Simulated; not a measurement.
# SrTiO3: interstitial N, part 3 of 3

Aim: put interstitial N into a supercell of SrTiO3 (Pm-3m host), relax it, and see where its spin, its levels and any extra charge sit.

DFT PBE, scalar-relativistic, plane waves, PAW.

### 5 Energy-resolved densities of the defect cell

input.yaml reads:

```yaml
crystal:
  lattice:
    - [7.81056, 0.0, 0.0]
    - [0.0, 7.81056, 0.0]
    - [0.0, 0.0, 7.81056]
  atoms:
    - { symbol: Sr, position: [0.2449314287, 0.252069753, 0.2480783367] }
    - { symbol: Sr, position: [0.2432939238, 0.2442398439, 0.7418628563] }
    - { symbol: Sr, position: [0.2500666892, 0.744357314, 0.2473819053] }
    - { symbol: Sr, position: [0.2419327485, 0.7510148514, 0.7410795641] }
    - { symbol: Sr, position: [0.7426809676, 0.2673944158, 0.2622754763] }
    - { symbol: Sr, position: [0.7487920627, 0.2508000702, 0.7359439693], spin: 0.01 }
    - { symbol: Sr, position: [0.7432859659, 0.7270077673, 0.2590567453], spin: 0.01 }
    - { symbol: Sr, position: [0.746708134, 0.7470328116, 0.7402284968], spin: 0.01 }
    - { symbol: Ti, position: [0.0027132655, -0.0038438829, -0.0026537785], spin: -0.02 }
    - { symbol: Ti, position: [-0.002841651, -0.0027496032, 0.4894811663] }
    - { symbol: Ti, position: [-0.0082385921, 0.4960528655, -0.0017777395] }
    - { symbol: Ti, position: [-0.0022659642, 0.4978657667, 0.5009060706] }
    - { symbol: Ti, position: [0.4810224276, -0.0053383265, -0.0014303786], spin: -0.01 }
    - { symbol: Ti, position: [0.4932689922, -0.0029711929, 0.4977127644] }
    - { symbol: Ti, position: [0.4921712635, 0.4940220054, -0.0028345639] }
    - { symbol: Ti, position: [0.4908175713, 0.4984982501, 0.5021128162] }
    - { symbol: O, position: [0.2492123383, -0.0064119862, -0.043871986] }
    - { symbol: O, position: [0.2562930422, 0.0064285271, 0.5149964975] }
    - { symbol: O, position: [0.2500336711, 0.5104203171, 0.0011422204], spin: 0.01 }
    - { symbol: O, position: [0.250425398, 0.4958753992, 0.4790992971] }
    - { symbol: O, position: [0.7835475543, -0.0023123873, 0.1213029639], spin: 0.15 }
    - { symbol: O, position: [0.7541770806, -0.0032677452, 0.4669946252] }
    - { symbol: O, position: [0.7501648858, 0.4944910911, -0.0229782303] }
    - { symbol: O, position: [0.7508741003, 0.5046775097, 0.5038526076], spin: 0.01 }
    - { symbol: O, position: [0.0047498359, 0.2495278274, -0.0023737308], spin: 0.01 }
    - { symbol: O, position: [-0.0033481938, 0.2532537998, 0.478757546] }
    - { symbol: O, position: [-0.0098478393, 0.7527492343, -0.0202582514], spin: 0.01 }
    - { symbol: O, position: [0.0060355345, 0.7478079455, 0.4948096138] }
    - { symbol: O, position: [0.4936888419, 0.2520403807, -0.0247337768], spin: 0.03 }
    - { symbol: O, position: [0.508337086, 0.2536344812, 0.5021484138] }
    - { symbol: O, position: [0.5117923326, 0.7537362934, 0.005345174], spin: 0.03 }
    - { symbol: O, position: [0.4979268814, 0.7490535114, 0.4740607903] }
    - { symbol: O, position: [0.0636038313, -0.0065229358, 0.245725131], spin: 0.01 }
    - { symbol: O, position: [-0.0053718303, 0.0096411513, 0.7311586247] }
    - { symbol: O, position: [-0.0118943841, 0.5077468004, 0.2391352815] }
    - { symbol: O, position: [0.0136204324, 0.4918493578, 0.7404574676] }
    - { symbol: O, position: [0.4674109276, 0.0173661103, 0.2367766538] }
    - { symbol: O, position: [0.5147685613, -0.01387601, 0.7339526606] }
    - { symbol: O, position: [0.5107413388, 0.4894976267, 0.2398489514] }
    - { symbol: O, position: [0.4879112058, 0.5178613782, 0.7406736496] }
    - { symbol: "N", position: [0.7432499866, 0.0117206228, 0.9575367531], spin: 0.29 }
magnetization:
  spin_polarized: true
basis:
  ecutwfc: 420
  fft_grid_basis: typed
kpoints:
  mp_grid: { grid: [2, 2, 2] }
hamiltonian:
  xc: pbe
  pseudopotentials: { kind: paw }
scf:
  occupations: { method: gaussian, width: 0.05 }
  n_extra_bands: 15
output:
  forces: true
  stress: false
  eigenvalues: true
  bader: false
  write_density: false
  volumetric_format: npy
  populations: true
  band_densities:
    - { e_range: [-0.98, -0.37] }
    - { e_range: [0.37, 0.98] }
    - { e_range: [0.35, 0.57] }
  dos:
    e_range: [-30, 8]
    de: 0.02
    method: { smearing: { sigma: 0.03, scheme: gaussian } }
    projected: { site_lists: { "N": ["N"], O: [O], Sr: [Sr], Ti: [Ti] } }
checkpoint:
  read: start.run
  write: ck
  compress: false
  write_wavefunctions: false
  write_every: 100000
```

The run is started by

```bash
$ dft run input.yaml --threads 4 --pin off --max-ram 10240MiB --backend cpu --events-out ev --progress --plain --runs-dir out
```

Output, shortened:

```text
Warning: the band count 178 (scf.n_extra_bands) hosts the net moment |M| = 0.5500 μB (N_el = 325) but caps the reachable moment at 2·n_bands − N_el = 31.0000 μB, below the 204 bands that the automatic rule leaves for it — a moment growing past the seed, or the majority channel's smearing [...]
Warning: checkpoint.read: spin seed differs: saved a10c4697085f…, current 567e54e50947…; the loaded state replaces the seed-built initial guess (but the starting_ns of a DFT+U solve that opens without the state's occupation matrices), so the run may converge into the producing seed's [...]
Warning: RAYON_NUM_THREADS=4 ignored (pool sized by the plan → 4); use --threads N
[...]
    29      O      6.8848     0.0004
    30      O      6.8601     0.0308
    31      O      6.8865     0.0003
    32      O      6.8990     0.0077
    33      O      6.8752     0.0020
    34      O      6.8785     0.0015
    35      O      6.8576     0.0004
    36      O      6.8556     0.0012
    37      O      6.8510     0.0043
    38      O      6.9003     0.0012
    39      O      6.8443     0.0003
    40      N      5.3789     0.6443
  spilling = 0.007903 (of n_electrons = 325.000000)
--- Band densities, each state counted as filled ---
  window                                       electrons  max residual (eV)  cut levels
  e_range: [-0.98, -0.37]            2.000000 + 1.000000             3.2e-6           0
  e_range: [0.37, 0.98]              0.000000 + 1.000000             3.2e-6           0
  e_range: [0.35, 0.57]              0.000000 + 1.000000             3.2e-6           0
```

Run time: 29 s. Hardware: 4 threads of AMD EPYC 9R45 (Zen 5), shared host; peak memory 2.7 GiB.

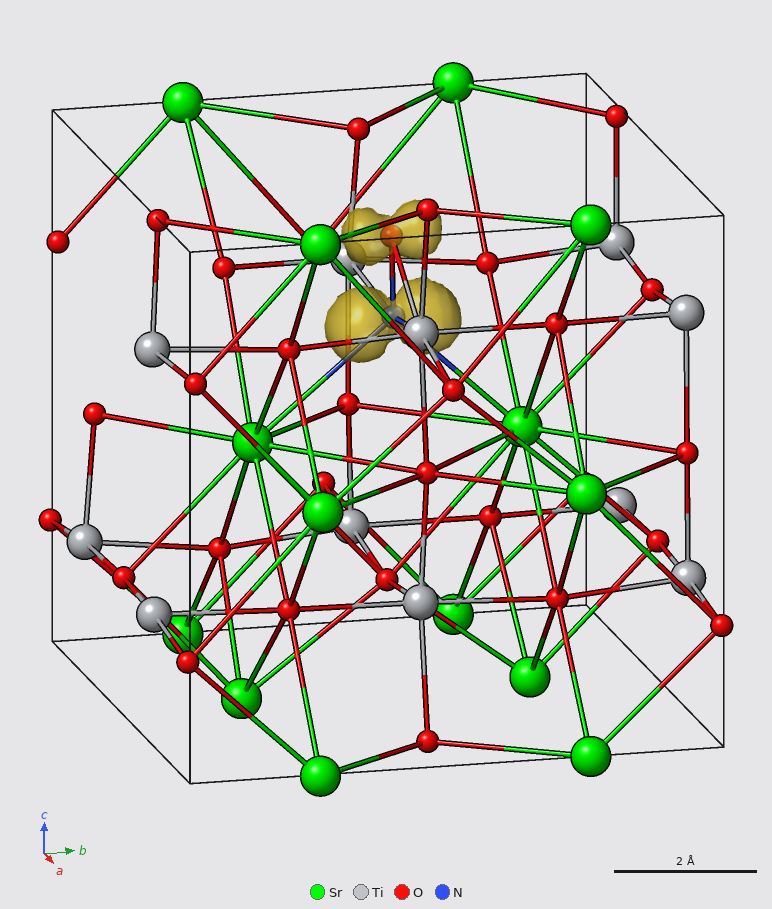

Density of the Kohn–Sham states between +0.35 and +0.57 eV from the Fermi level, scaled to one electron: yellow surface at 0.1 1/Å³, in the supercell (defect at the centre) seen slightly off an axis.

**Is this a localised defect state, and where does it sit?**

The state is localised: about 80 % lies on the atoms within 3.2 Å of the site, which are 25 % of all atoms; mostly on one N atom 1.6 Å from the site (45 %) and one O atom 2.9 Å from the site (20 %). Its character is N 2p (55 %), O 2p (35 %) and Ti 3d (10 %). The window holds 1 spin-orbital, empty, all of one spin. The perfect supercell's gap is 1.9 eV at this level.

### 6 The defect with charge -1

input.yaml reads:

```yaml
crystal:
  lattice:
    - [7.81056, 0.0, 0.0]
    - [0.0, 7.81056, 0.0]
    - [0.0, 0.0, 7.81056]
  atoms:
    - { symbol: Sr, position: [0.2449314287, 0.252069753, 0.2480783367] }
    - { symbol: Sr, position: [0.2432939238, 0.2442398439, 0.7418628563] }
    - { symbol: Sr, position: [0.2500666892, 0.744357314, 0.2473819053] }
    - { symbol: Sr, position: [0.2419327485, 0.7510148514, 0.7410795641] }
    - { symbol: Sr, position: [0.7426809676, 0.2673944158, 0.2622754763] }
    - { symbol: Sr, position: [0.7487920627, 0.2508000702, 0.7359439693], spin: 0.2 }
    - { symbol: Sr, position: [0.7432859659, 0.7270077673, 0.2590567453] }
    - { symbol: Sr, position: [0.746708134, 0.7470328116, 0.7402284968], spin: 0.2 }
    - { symbol: Ti, position: [0.0027132655, -0.0038438829, -0.0026537785] }
    - { symbol: Ti, position: [-0.002841651, -0.0027496032, 0.4894811663] }
    - { symbol: Ti, position: [-0.0082385921, 0.4960528655, -0.0017777395] }
    - { symbol: Ti, position: [-0.0022659642, 0.4978657667, 0.5009060706] }
    - { symbol: Ti, position: [0.4810224276, -0.0053383265, -0.0014303786] }
    - { symbol: Ti, position: [0.4932689922, -0.0029711929, 0.4977127644] }
    - { symbol: Ti, position: [0.4921712635, 0.4940220054, -0.0028345639] }
    - { symbol: Ti, position: [0.4908175713, 0.4984982501, 0.5021128162] }
    - { symbol: O, position: [0.2492123383, -0.0064119862, -0.043871986] }
    - { symbol: O, position: [0.2562930422, 0.0064285271, 0.5149964975] }
    - { symbol: O, position: [0.2500336711, 0.5104203171, 0.0011422204] }
    - { symbol: O, position: [0.250425398, 0.4958753992, 0.4790992971] }
    - { symbol: O, position: [0.7835475543, -0.0023123873, 0.1213029639], spin: 0.15 }
    - { symbol: O, position: [0.7541770806, -0.0032677452, 0.4669946252], spin: 0.2 }
    - { symbol: O, position: [0.7501648858, 0.4944910911, -0.0229782303] }
    - { symbol: O, position: [0.7508741003, 0.5046775097, 0.5038526076] }
    - { symbol: O, position: [0.0047498359, 0.2495278274, -0.0023737308] }
    - { symbol: O, position: [-0.0033481938, 0.2532537998, 0.478757546] }
    - { symbol: O, position: [-0.0098478393, 0.7527492343, -0.0202582514] }
    - { symbol: O, position: [0.0060355345, 0.7478079455, 0.4948096138] }
    - { symbol: O, position: [0.4936888419, 0.2520403807, -0.0247337768] }
    - { symbol: O, position: [0.508337086, 0.2536344812, 0.5021484138] }
    - { symbol: O, position: [0.5117923326, 0.7537362934, 0.005345174] }
    - { symbol: O, position: [0.4979268814, 0.7490535114, 0.4740607903] }
    - { symbol: O, position: [0.0636038313, -0.0065229358, 0.245725131] }
    - { symbol: O, position: [-0.0053718303, 0.0096411513, 0.7311586247], spin: 0.2 }
    - { symbol: O, position: [-0.0118943841, 0.5077468004, 0.2391352815] }
    - { symbol: O, position: [0.0136204324, 0.4918493578, 0.7404574676] }
    - { symbol: O, position: [0.4674109276, 0.0173661103, 0.2367766538] }
    - { symbol: O, position: [0.5147685613, -0.01387601, 0.7339526606], spin: 0.2 }
    - { symbol: O, position: [0.5107413388, 0.4894976267, 0.2398489514] }
    - { symbol: O, position: [0.4879112058, 0.5178613782, 0.7406736496] }
    - { symbol: "N", position: [0.7432499866, 0.0117206228, 0.9575367531], spin: 0.29 }
magnetization:
  spin_polarized: true
total_charge: -1
basis:
  ecutwfc: 420
  fft_grid_basis: typed
kpoints:
  mp_grid: { grid: [2, 2, 2] }
hamiltonian:
  xc: pbe
  pseudopotentials: { kind: paw }
scf:
  occupations: { method: gaussian, width: 0.05 }
output:
  forces: true
  stress: false
  eigenvalues: true
  bader: true
  write_density: true
  volumetric_format: npy
  populations: true
```

The run is started by

```bash
$ dft run input.yaml --threads 4 --pin off --max-ram 10240MiB --backend cpu --events-out ev --progress --plain --runs-dir out
```

Output, shortened:

```text
Warning: RAYON_NUM_THREADS=4 ignored (pool sized by the plan → 4); use --threads N
[...]
Pseudopotentials: kind: paw
Pseudopotential: Sr, paw, valence charge 10, recommended cutoff 420 eV (normal), Sr.paw
Pseudopotential: Ti, paw, valence charge 12, recommended cutoff 420 eV (normal), Ti.paw
Pseudopotential: O, paw, valence charge 6, recommended cutoff 420 eV (normal), O.paw
Pseudopotential: N, paw, valence charge 5, recommended cutoff 420 eV (normal), N.paw
Functional definition: PBE
[...]
Crystal: 41 atoms, lattice volume = 476.482 Å³
[...]
WARN: the starting moments were not kept: the SCF closed with an absolute magnetisation of 1.2e-4 μB, where they sum to 1.44 μB in size (7 sites). That is at most 0.1 of that sum. Measured as dr2_m measures the in/out step, that magnetisation stands 2.7e-9 eV from none, at or under the [...]
    27      O     -1.2967     0.0013     0.0000
    28      O     -1.2750     0.0015     0.0000
    29      O     -1.2947     0.0013     0.0000
    30      O     -1.2861     0.0014     0.0000
    31      O     -1.2966     0.0013     0.0000
    32      O     -1.2696     0.0009     0.0000
    33      O     -1.2696     0.0013     0.0000
    34      O     -1.2925     0.0014     0.0000
    35      O     -1.2795     0.0016     0.0000
    36      O     -1.2723     0.0015     0.0000
    37      O     -1.2522     0.0017     0.0000
    38      O     -1.2996     0.0012     0.0000
    39      O     -1.2710     0.0018     0.0000
    40      N     -0.7054     0.0104     0.0000
  estimated error of the sums over rays = 5.2e-4 e
```

It took 81 s on 4 threads of AMD EPYC 9R45 (Zen 5), shared host; peak memory 2.9 GiB.

### 7 Outcome

What follows sums up all 3 parts.

```
                                quantity                                    value
gap of the perfect supercell on its mesh                                  1.87 eV
                          neutral defect  moment 1.00 μB, largest force 0.04 eV/Å
                               charge -1  moment 0.00 μB, largest force 2.82 eV/Å
```

**Reading.** The supercell carries 1.0 μB. The unpaired spin is localised: about 85 % lies on the atoms within 3.2 Å of the site, which are 25 % of all atoms; mostly on one N atom 1.6 Å from the site (60 %) and one O atom 2.9 Å from the site (25 %). The state is localised: about 80 % lies on the atoms within 3.2 Å of the site, which are 25 % of all atoms; mostly on one N atom 1.6 Å from the site (45 %) and one O atom 2.9 Å from the site (20 %). Its character is N 2p (55 %), O 2p (35 %) and Ti 3d (10 %). In a cell this small the defect feels its images, so levels broaden into bands. A semilocal functional narrows the host's gap and tends to spread defect states.
